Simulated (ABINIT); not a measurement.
Two runs on CsPbCl3 (Pm-3m).

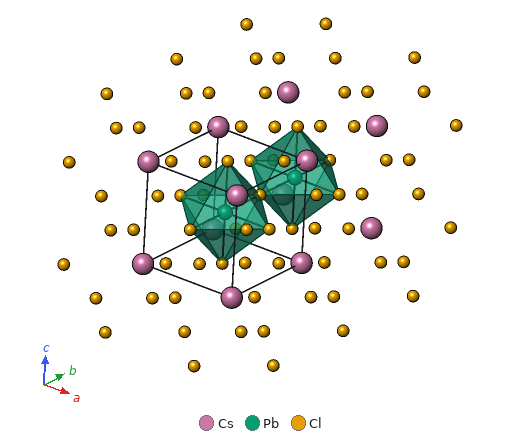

The structure (caesium pink, lead teal, chlorine orange). 1×2×1 cells are drawn. Some periodic images of atoms are drawn too.

It takes space group Pm-3m (No. 221, cubic). Conventional cell: a = 5.605 Å, b = 5.605 Å, c = 5.605 Å, α = 90.00°, β = 90.00°, γ = 90.00°. Nearest to Cs lie 12 Cl at 3.96 Å. Pb has 6 Cl at 2.80 Å nearest. Cl has 2 Pb at 2.80 Å and 4 Cs at 3.96 Å nearest. Farther neighbours and most contacts between anions are not listed.

```xyz
5
Lattice="5.6050 0.0000 0.0000 0.0000 5.6050 0.0000 0.0000 0.0000 5.6050" Properties=species:S:1:pos:R:3 pbc="T T T"
Cs    0.0000    0.0000    0.0000
Pb    2.8025    2.8025    2.8025
Cl    2.8025    2.8025    0.0000
Cl    0.0000    2.8025    2.8025
Cl    2.8025    0.0000    2.8025
```

The cell and positions come from the Crystallography Open Database and are kept as given unless a step says otherwise. Spin-orbit coupling is left out unless a run names it.

The first (ABINIT, G0W0 on PBE, norm-conserving files, 2×2×2 mesh, 240 bands, screening to 130.6 eV, Godby-Needs plasmon pole) moved the gap on the mesh from 1.93 eV to 3.21 eV.

Question: What gap does the second give (ABINIT, evGW on PBE, norm-conserving files, 2×2×2 mesh, 240 bands, screening to 130.6 eV, Godby-Needs plasmon pole, carried to self-consistency)?

3.81 eV, that is +0.60 eV from the first. Updating W too weakens the screening and widens the gap further.

The 2×2×2 mesh is coarse for this cell, which bears on the long-range parts of exchange and screening.

Where an edge is built on 6p states of lead, bismuth or thallium, scalar-relativistic gaps usually stand too wide, by a few tenths to over one eV.

Measured cost of this study's runs, whether or not they are used above (ABINIT, PBE, CsPbCl3, 5 atoms, cutoff 32 Ha), all on 4 MPI ranks of Arm Neoverse V1, shared host:

| run | k-mesh | bands | screening cutoff | frequencies | runs | wall time |
| --- | --- | --- | --- | --- | --- | --- |
| SCF | 4×4×4 | – | – | – | 1 | 53 s |
| states at fixed density | 2×2×2 | 264 | – | – | 1 | 2.8 min |
| screening | 2×2×2 | 240 | 4.8 Ha | plasmon pole | 1 | 1.7 min |
| G0W0 self-energy | 2×2×2 | 240 | 4.8 Ha | plasmon pole | 1 | 62 s |
| screening, one cycle | 2×2×2 | 240 | 4.8 Ha | plasmon pole | 6 | 42 to 64 s each |
| evGW self-energy, one cycle | 2×2×2 | 240 | 4.8 Ha | plasmon pole | 3 | 18 min each |

Each time is that of one step. Some steps read the files of earlier runs, which need not all be listed here.

[Paths, hosts, dates, memory and timing lines, banners, echoed tables and standing remarks are left out of the program output.]

[Logs are printed without paths, hosts, clocks, repeated set-up lines and the standing remarks that a program may print on its own settings, such as how far it seeks lower states.]

[Runs of the session that timed out or met a known fault of the program may be left out.]

[Hosts, paths, dates, database ids (printed as entryN), source tags and the programs' standing remarks are cut or masked in the printed files.]

[G0W0 gaps are taken among the corrected bands and points alone; a level outside them can change the order at an edge.]

[Where the unnamed code stands beside ABINIT at settings called matched, ABINIT's density can come from a denser mesh and the files from another edition; pairs whose starting gaps differed by over 0.03 eV were left out, so agreement reads better than it is.]
